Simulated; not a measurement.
## 23Na NMR of paramagnetic Na3MnF6

Aim: the shifts that the unpaired electrons of Mn give to the NMR lines of 23Na and 19F in Na3MnF6 at 320 K.

Calculated with an electronic-structure code; DFT, PBEsol+U, plane-wave PAW, default files (PAW set soft_2), collinear spin, scalar-relativistic.

## (1) The structure

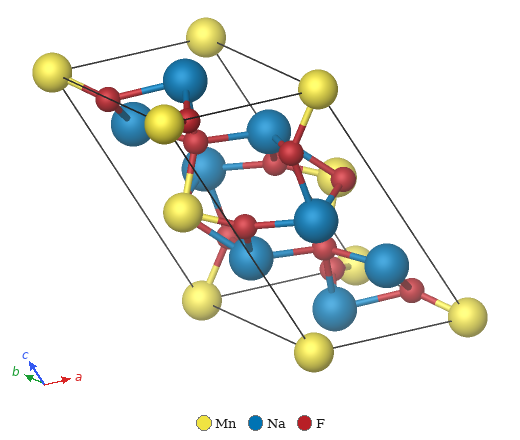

The starting structure, seen from a free direction (manganese yellow, sodium blue, fluorine red). Bonds to atoms that aren't drawn are left out. Some periodic images of atoms are drawn too.

The cell is an entry of the Crystallography Open Database; it need not be the form that is stable at ambient conditions. The atoms were relaxed beforehand at this level of theory at fixed cell, with all moments parallel.

## (2) The ferromagnetic state

With all Mn moments parallel, the spin density at each nucleus is that of the fully magnetised paramagnet. A Hubbard U holds the open shell closer to the ion than the plain functional does, which changes how much spin reaches the ligands.

The input, input.yaml:

```yaml
crystal:
  lattice:
    - [5.4709, 0.0, 0.0]
    - [0.0, 5.683, 0.0]
    - [-5.3249278758, 0.0, 8.0720802585]
  atoms:
    - { symbol: Mn, position: [0.0, 0.0, 0.0], spin: 4.0 }
    - { symbol: Mn, position: [0.0, 0.5, 0.5], spin: 4.0 }
    - { symbol: Na, position: [0.7591345769, 0.0571752648, 0.2503541499] }
    - { symbol: Na, position: [0.2408654231, 0.5571752648, 0.2496458501] }
    - { symbol: Na, position: [0.2408654231, 0.9428247352, 0.7496458501] }
    - { symbol: Na, position: [0.7591345769, 0.4428247352, 0.7503541499] }
    - { symbol: Na, position: [0.5, 0.0, 0.5] }
    - { symbol: Na, position: [0.5, 0.5, 0.0] }
    - { symbol: F, position: [0.0932683951, 0.7223282405, 0.9308887265] }
    - { symbol: F, position: [0.9067316049, 0.2223282405, 0.5691112735] }
    - { symbol: F, position: [0.9067316049, 0.2776717595, 0.0691112735] }
    - { symbol: F, position: [0.0932683951, 0.7776717595, 0.4308887265] }
    - { symbol: F, position: [0.7780854983, 0.8283930557, 0.0572809313] }
    - { symbol: F, position: [0.2219145017, 0.3283930557, 0.4427190687] }
    - { symbol: F, position: [0.2219145017, 0.1716069443, 0.9427190687] }
    - { symbol: F, position: [0.7780854983, 0.6716069443, 0.5572809313] }
    - { symbol: F, position: [0.3613913808, 0.9360503644, 0.2392184651] }
    - { symbol: F, position: [0.6386086192, 0.4360503644, 0.2607815349] }
    - { symbol: F, position: [0.6386086192, 0.0639496356, 0.7607815349] }
    - { symbol: F, position: [0.3613913808, 0.5639496356, 0.7392184651] }
magnetization:
  spin_polarized: true
kpoints:
  mp_grid: { grid: [5, 4, 3] }
scf:
  lower_state_search: "off"
  occupations: { method: fermi_dirac, width: 0.02 }
hamiltonian:
  xc: pbesol
  hubbard: [{ species: Mn, l: d, u_eff: 3.9 }]
output:
  efg:
    contact_densities: true
    quadrupole_moments_barn: { Mn: 0.33, Na: 0.104 }
  forces: false
  write_density: true
  write_potential: true
  elf: true
  volumetric_format: npy
```

Run with:

```bash
> dft run input.yaml --threads 4 --pin off --max-ram 16384MiB --backend cpu --events-out ev --progress --plain --runs-dir out
```

Numbers of over 12 decimals in the logs are rounded to 6 here.

The log of the run:

```text
[a pick of lines, long numbers rounded; other set-up, energy and force rows are left out]
Functional definition: PBEsol
Crystal: 20 atoms, lattice volume = 250.970 Å³
Basis set: ecut = 420 eV, 4931 PW (Γ)
Symmetry: 4 space group operations
Magnetic group: BNS 14.75 (UNI 82), of the structure as read, at distance tolerance 6.3e-5 Å
k-points: 24 of 60
Functional: x = pbesol(κ = 0.804, μ = 0.123457), c = pbesol(β = 0.046)
SCF iter   1: F=—  HF=-26255.192283 eV  |F-HF|=—  |Δ(HF+E_count)|=         —  Δρ=2.97e-1 (↑1.50e-1 ↓2.97e-1)  dr2=4.72e2  dr2_m=1.75e1  M=3.406 μB ∫|m|=3.843 μB  β_m=0.30  ethr=3.10e-3  ⟨swp⟩=5.3  Hψ=18368  notcnv=0  defer=152
preconditioner: auto → Kerker (q_TF=auto, 2.552 Å⁻¹)  [metal: Δε(μ)=0.001 eV  Ē_g=19.779 eV  σ=0.020 eV  W_gap=0.02  n_scr=66 (ndim 8)  ℏωp=27.7 eV  f_vac=0.007  D(μ)=39.15/eV (n_scr^D=656)]
SCF iter   2: F=—  HF=-26219.405048 eV  |F-HF|=—  |Δ(HF+E_count)|=    3.58e1  Δρ=6.26e-2 (↑6.26e-2 ↓6.10e-2)  dr2=2.28e1  dr2_m=8.44e-1  M=8.000 μB ∫|m|=8.369 μB  β_m=0.30  ethr=3.10e-3  ⟨swp⟩=4.7  Hψ=15404  notcnv=0  defer=662
preconditioner: auto → Resta (q_TF=auto, 2.552 Å⁻¹)  ε∞=4.1  [insulator: Δε(μ)=0.787 eV  Ē_g=11.891 eV  σ=0.020 eV  W_gap=1.00  n_scr=66 (ndim 8)  ℏωp=21.0 eV  f_vac=0.007  D(μ)=0.00/eV (n_scr^D=0)  ε∞_Penn≈4.1]
SCF iter   3: F=—  HF=-26215.702580 eV  |F-HF|=—  |Δ(HF+E_count)|=    3.70e0  Δρ=4.01e-2 (↑3.50e-2 ↓4.01e-2)  dr2=9.21e0  dr2_m=5.44e-1  M=8.000 μB ∫|m|=8.426 μB  β_m=0.30  ethr=3.10e-3  ⟨swp⟩=3.3  Hψ=10484  notcnv=0  defer=698
SCF iter   4: F=—  HF=-26214.612469 eV  |F-HF|=—  |Δ(HF+E_count)|=    1.09e0  Δρ=2.47e-2 (↑2.13e-2 ↓2.47e-2)  dr2=3.67e0  dr2_m=3.73e-1  M=8.000 μB ∫|m|=8.474 μB  β_m=0.50  ethr=3.10e-3  ⟨swp⟩=3.1  Hψ=10249  notcnv=0  defer=763
SCF iter   5: F=—  HF=-26214.340361 eV  |F-HF|=—  |Δ(HF+E_count)|=   2.72e-1  Δρ=9.89e-3 (↑8.66e-3 ↓9.89e-3)  dr2=8.32e-1  dr2_m=3.68e-2  M=8.000 μB ∫|m|=8.421 μB  β_m=0.60  ethr=2.18e-3  ⟨swp⟩=3.5  Hψ=8687  notcnv=0  defer=763
SCF iter   6: F=—  HF=-26214.213552 eV  |F-HF|=—  |Δ(HF+E_count)|=   1.27e-1  Δρ=3.13e-3 (↑2.58e-3 ↓3.13e-3)  dr2=6.23e-2  dr2_m=3.03e-3  M=8.000 μB ∫|m|=8.385 μB  β_m=0.66  ethr=4.95e-4  ⟨swp⟩=4.0  Hψ=8990  notcnv=0  defer=763
SCF iter   7: F=—  HF=-26214.215383 eV  |F-HF|=—  |Δ(HF+E_count)|=   1.83e-3  Δρ=1.31e-3 (↑1.31e-3 ↓1.25e-3)  dr2=1.17e-2  dr2_m=1.01e-3  M=8.000 μB ∫|m|=8.365 μB  β_m=0.77  ethr=3.71e-5  ⟨swp⟩=2.5  Hψ=7644  notcnv=0  defer=765
SCF iter   8: F=—  HF=-26214.222214 eV  |F-HF|=—  |Δ(HF+E_count)|=   6.83e-3  Δρ=5.97e-4 (↑4.38e-4 ↓5.97e-4)  dr2=2.49e-3  dr2_m=5.04e-5  M=8.000 μB ∫|m|=8.358 μB  β_m=0.87  ethr=6.97e-6  ⟨swp⟩=2.1  Hψ=7675  notcnv=0  defer=765
SCF iter   9: F=—  HF=-26214.222999 eV  |F-HF|=—  |Δ(HF+E_count)|=   7.85e-4  Δρ=2.85e-4 (↑2.85e-4 ↓2.83e-4)  dr2=4.49e-4  dr2_m=1.22e-6  M=8.000 μB ∫|m|=8.355 μB  β_m=0.77  ethr=1.48e-6  ⟨swp⟩=2.0  Hψ=8101  notcnv=0  defer=765
SCF iter  10: F=—  HF=-26214.222964 eV  |F-HF|=—  |Δ(HF+E_count)|=   3.53e-5  Δρ=9.77e-5 (↑9.75e-5 ↓9.77e-5)  dr2=6.56e-5  dr2_m=4.78e-7  M=8.000 μB ∫|m|=8.354 μB  β_m=0.77  ethr=2.67e-7  ⟨swp⟩=2.1  Hψ=8245  notcnv=0  defer=765
SCF iter  11: F=—  HF=-26214.222949 eV  |F-HF|=—  |Δ(HF+E_count)|=   1.54e-5  Δρ=3.56e-5 (↑3.56e-5 ↓3.02e-5)  dr2=9.32e-6  dr2_m=7.83e-8  M=8.000 μB ∫|m|=8.354 μB  β_m=0.88  ethr=3.90e-8  ⟨swp⟩=2.0  Hψ=7424  notcnv=0  defer=765
SCF iter  12: F=—  HF=-26214.222958 eV  |F-HF|=—  |Δ(HF+E_count)|=   9.31e-6  Δρ=3.57e-5 (↑3.57e-5 ↓2.14e-5)  dr2=5.93e-6  dr2_m=1.78e-7  M=8.000 μB ∫|m|=8.354 μB  β_m=0.69  ethr=5.55e-9  ⟨swp⟩=2.0  Hψ=8436  notcnv=0  defer=765
SCF iter  13: F=—  HF=-26214.222957 eV  |F-HF|=—  |Δ(HF+E_count)|=   1.26e-6  Δρ=4.75e-6 (↑4.74e-6 ↓4.75e-6)  dr2=2.16e-7  dr2_m=4.76e-9  M=8.000 μB ∫|m|=8.354 μB  β_m=0.71  ethr=3.53e-9  ⟨swp⟩=2.0  Hψ=7709  notcnv=0  defer=765
SCF iter  14: F=-26214.222957 eV  HF=-26214.222957 eV  |F-HF|=2.33e-8  |Δ(HF+E_count)|=   1.90e-7  Δρ=2.82e-6 (↑2.82e-6 ↓1.82e-6)  dr2=4.17e-8  dr2_m=1.76e-9  M=8.000 μB ∫|m|=8.354 μB  ethr=5.95e-11  ⟨swp⟩=10.4  Hψ=21292  notcnv=0
SCF 1 converged in 14 iterations: F = -26214.222957 eV  dr2 = 4.17e-8
SCF converged after 14 iterations
Magnetization: 8.0000 μB (88.0000 up, 80.0000 down)
Absolute magnetization: 8.3738 μB (∫|ρ↑−ρ↓|, with the PAW one-centre terms)
Per-site moments (μB) at R_I (Å): [(3.271018, 0.768681), (3.271018, 0.768681), (0.000419709, 0.918903), (0.000419709, 0.918903), (0.000419709, 0.918903), (0.000419709, 0.918903), (0.000893595, 0.918739), (0.000893595, 0.918739), (0.00363168, 0.779690), (0.00363168, 0.779690), (0.00363168, 0.779690), (0.00363168, 0.779690), (0.00013042, 0.768681), (0.00013042, 0.768681), (0.00013042, 0.768681), (0.00013042, 0.768681), (0.055822, 0.860876), (0.055822, 0.860876), (0.055822, 0.860876), (0.055822, 0.860876)]
Free energy (F): -26214.222957 eV
Fermi energy:    4.092300 eV
--- PAW observables at the nuclei: V_zz in 10²¹ V/m², potentials from the cell's mean, atoms counted from 1 ---
  atom   1  Mn V_zz =    -8.962597   η = 0.1831   by run symmetry: allowed   C_q = -71.5158 MHz
            electrostatic potential = -3021.480365 V   contact ρ = 87587.672700 e/Å³   contact ρ_s (e/Å³): all electrons -3.504492, valence +5.021871
  atom   2  Mn V_zz =    -8.962597   η = 0.1831   by run symmetry: allowed   C_q = -71.5158 MHz
            electrostatic potential = -3021.480365 V   contact ρ = 87587.672700 e/Å³   contact ρ_s (e/Å³): all electrons -3.504492, valence +5.021871
  atom   3  Na V_zz =    +0.915696   η = 0.7589   by run symmetry: allowed   C_q = +2.3027 MHz
            electrostatic potential = -976.848199 V   contact ρ = 5875.719690 e/Å³   contact ρ_s (e/Å³): all electrons +0.019608, valence +0.019151
  atom   4  Na V_zz =    +0.915696   η = 0.7589   by run symmetry: allowed   C_q = +2.3027 MHz
            electrostatic potential = -976.848199 V   contact ρ = 5875.719690 e/Å³   contact ρ_s (e/Å³): all electrons +0.019608, valence +0.019151
  atom   5  Na V_zz =    +0.915696   η = 0.7589   by run symmetry: allowed   C_q = +2.3027 MHz
            electrostatic potential = -976.848199 V   contact ρ = 5875.719690 e/Å³   contact ρ_s (e/Å³): all electrons +0.019608, valence +0.019151
  atom   6  Na V_zz =    +0.915696   η = 0.7589   by run symmetry: allowed   C_q = +2.3027 MHz
            electrostatic potential = -976.848199 V   contact ρ = 5875.719690 e/Å³   contact ρ_s (e/Å³): all electrons +0.019608, valence +0.019151
  atom   7  Na V_zz =    -0.949699   η = 0.2362   by run symmetry: allowed   C_q = -2.3882 MHz
            electrostatic potential = -977.197036 V   contact ρ = 5875.877690 e/Å³   contact ρ_s (e/Å³): all electrons +0.037679, valence +0.037079
  atom   8  Na V_zz =    -0.949699   η = 0.2362   by run symmetry: allowed   C_q = -2.3882 MHz
            electrostatic potential = -977.197036 V   contact ρ = 5875.877690 e/Å³   contact ρ_s (e/Å³): all electrons +0.037679, valence +0.037079
  atom   9  F  V_zz =    +9.461871   η = 0.0297   by run symmetry: allowed
            electrostatic potential = -734.599774 V   contact ρ = 3109.148920 e/Å³   contact ρ_s (e/Å³): all electrons +0.114463, valence +0.128763
  atom  10  F  V_zz =    +9.461871   η = 0.0297   by run symmetry: allowed
            electrostatic potential = -734.599774 V   contact ρ = 3109.148920 e/Å³   contact ρ_s (e/Å³): all electrons +0.114463, valence +0.128763
  atom  11  F  V_zz =    +9.461871   η = 0.0297   by run symmetry: allowed
            electrostatic potential = -734.599774 V   contact ρ = 3109.148920 e/Å³   contact ρ_s (e/Å³): all electrons +0.114463, valence +0.128763
  atom  12  F  V_zz =    +9.461871   η = 0.0297   by run symmetry: allowed
            electrostatic potential = -734.599774 V   contact ρ = 3109.148920 e/Å³   contact ρ_s (e/Å³): all electrons +0.114463, valence +0.128763
  atom  13  F  V_zz =    +9.780946   η = 0.0505   by run symmetry: allowed
            electrostatic potential = -734.453269 V   contact ρ = 3109.177046 e/Å³   contact ρ_s (e/Å³): all electrons +0.066659, valence +0.071580
  atom  14  F  V_zz =    +9.780946   η = 0.0505   by run symmetry: allowed
            electrostatic potential = -734.453269 V   contact ρ = 3109.177046 e/Å³   contact ρ_s (e/Å³): all electrons +0.066659, valence +0.071580
  atom  15  F  V_zz =    +9.780946   η = 0.0505   by run symmetry: allowed
            electrostatic potential = -734.453269 V   contact ρ = 3109.177046 e/Å³   contact ρ_s (e/Å³): all electrons +0.066659, valence +0.071580
  atom  16  F  V_zz =    +9.780946   η = 0.0505   by run symmetry: allowed
            electrostatic potential = -734.453269 V   contact ρ = 3109.177046 e/Å³   contact ρ_s (e/Å³): all electrons +0.066659, valence +0.071580
  atom  17  F  V_zz =    +4.078970   η = 0.2637   by run symmetry: allowed
            electrostatic potential = -735.628501 V   contact ρ = 3108.816323 e/Å³   contact ρ_s (e/Å³): all electrons +0.487219, valence +0.619816
  atom  18  F  V_zz =    +4.078970   η = 0.2637   by run symmetry: allowed
            electrostatic potential = -735.628501 V   contact ρ = 3108.816323 e/Å³   contact ρ_s (e/Å³): all electrons +0.487219, valence +0.619816
  atom  19  F  V_zz =    +4.078970   η = 0.2637   by run symmetry: allowed
            electrostatic potential = -735.628501 V   contact ρ = 3108.816323 e/Å³   contact ρ_s (e/Å³): all electrons +0.487219, valence +0.619816
  atom  20  F  V_zz =    +4.078970   η = 0.2637   by run symmetry: allowed
            electrostatic potential = -735.628501 V   contact ρ = 3108.816323 e/Å³   contact ρ_s (e/Å³): all electrons +0.487219, valence +0.619816
--- Band table (eV; the first three rows and the last of 48) ---
  k-point 0 ↑: bands = ["-77.9312", "-77.9312", "-46.9624", "-46.9624", "-46.8836", "-46.8836", "-46.3938", "-46.3938", "-45.4149", "-45.4145", "-45.4142", "-45.4137", "-45.1278", "-45.1277", "-19.0048", "-18.9911", "-18.7125", "-18.7124", "-18.5363", "-18.5361", "-18.4852", "-18.4649", "-17.9709", "-17.9206", "-17.9171", "-17.8534", "-17.5291", "-17.5079", "-17.5010", "-17.4969", "-17.4918", "-17.4736", "-17.4640",  [...]
  k-point 1 ↑: bands = ["-77.9312", "-77.9312", "-46.9624", "-46.9624", "-46.8836", "-46.8836", "-46.3938", "-46.3938", "-45.4148", "-45.4146", "-45.4141", "-45.4138", "-45.1278", "-45.1277", "-19.0023", "-18.9954", "-18.7074", "-18.7069", "-18.5489", "-18.5465", "-18.4730", "-18.4649", "-17.9979", "-17.9897", "-17.8415", "-17.8266", "-17.5242", "-17.5132", "-17.4998", "-17.4960", "-17.4848", "-17.4695", "-17.4646",  [...]
  k-point 2 ↑: bands = ["-77.9312", "-77.9312", "-46.9624", "-46.9624", "-46.8836", "-46.8836", "-46.3938", "-46.3938", "-45.4147", "-45.4145", "-45.4143", "-45.4139", "-45.1278", "-45.1277", "-19.0129", "-19.0071", "-18.6917", "-18.6702", "-18.5700", "-18.5066", "-18.5006", "-18.4724", "-17.9850", "-17.9494", "-17.9055", "-17.8606", "-17.5231", "-17.5011", "-17.4974", "-17.4867", "-17.4668", "-17.4641", "-17.4513",  [...]
  k-point 23 ↓: bands = ["-73.6908", "-73.6908", "-45.4139", "-45.4139", "-45.4134", "-45.4134", "-45.1268", "-45.1268", "-43.1212", "-43.1212", "-42.9199", "-42.9199", "-41.7461", "-41.7461", "-18.8870", "-18.8870", "-18.7013", "-18.7013", "-18.5357", "-18.5357", "-18.4794", "-18.4794", "-17.9304", "-17.9304", "-17.7600", "-17.7600", "-17.5045", "-17.5045", "-17.4884", "-17.4884", "-17.4724", "-17.4724", "-17.4667", [...]
Occupation matrices written to <dir>
```

Wall time 42 s (4 threads of Arm Neoverse V1, shared host); peak memory 1.6 GiB; 2.7 min of CPU time.

The cell holds 8.00 μB on 2 Mn, so S = 2.00. The contact field is B = (2μ₀/3) μB ρ_s, 7.769 T for 1 e/Å³, and A_iso = γB/(2πS) sums over all ions. The valence part leaves out the polarisation of the shells that the files keep in the core (H has none; for Li and Na most or all inner electrons count as valence):

| site | atom | atoms in cell | links to Mn | field (T) | valence part (T) | A_iso (MHz) |
| --- | --- | --- | --- | --- | --- | --- |
| Na(1) | 3 | 4 | 4 Mn through links of 82 to 89° (2), 92 to 95° (3), 106 to 108° (2) and 126° (1) | 0.152 | 0.149 | 0.858 |
| Na(2) | 7 | 2 | 6 Mn through links of 139 to 145° (6) | 0.293 | 0.288 | 1.65 |
| F(1) | 9 | 4 | bonded to 1 Mn at 1.89 Å | 0.889 | 1.00 | 17.8 |
| F(2) | 13 | 4 | bonded to 1 Mn at 1.86 Å | 0.518 | 0.556 | 10.4 |
| F(3) | 17 | 4 | bonded to 1 Mn at 2.09 Å | 3.79 | 4.82 | 75.9 |

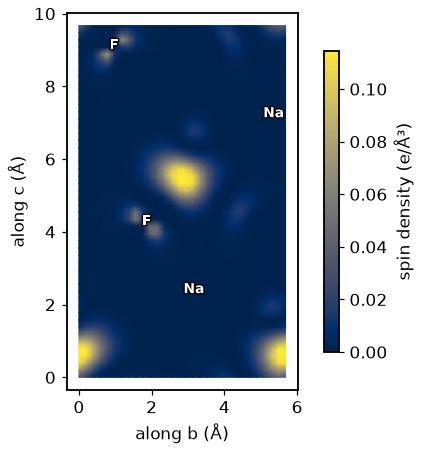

Spin density in the bc plane at fractional x = 0.222, with atoms of Na and F within 0.2 Å of it.

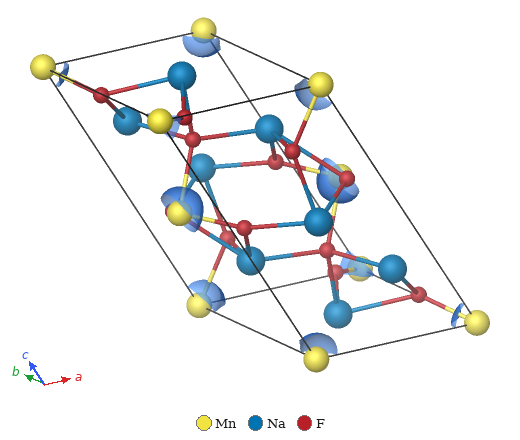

Surface of spin density = 0.56 e/Å³, which holds about 70 % of the integral of its size. Bonds to atoms that aren't drawn are left out.

(Continued in part 2 of 2.)

[Logs are printed without paths, hosts, clocks, repeated set-up lines and the standing remarks that a program may print on its own settings, such as how far it seeks lower states.]

[Hosts, paths, dates, database ids (printed as entryN), source tags and the programs' standing remarks are cut or masked in the printed files.]
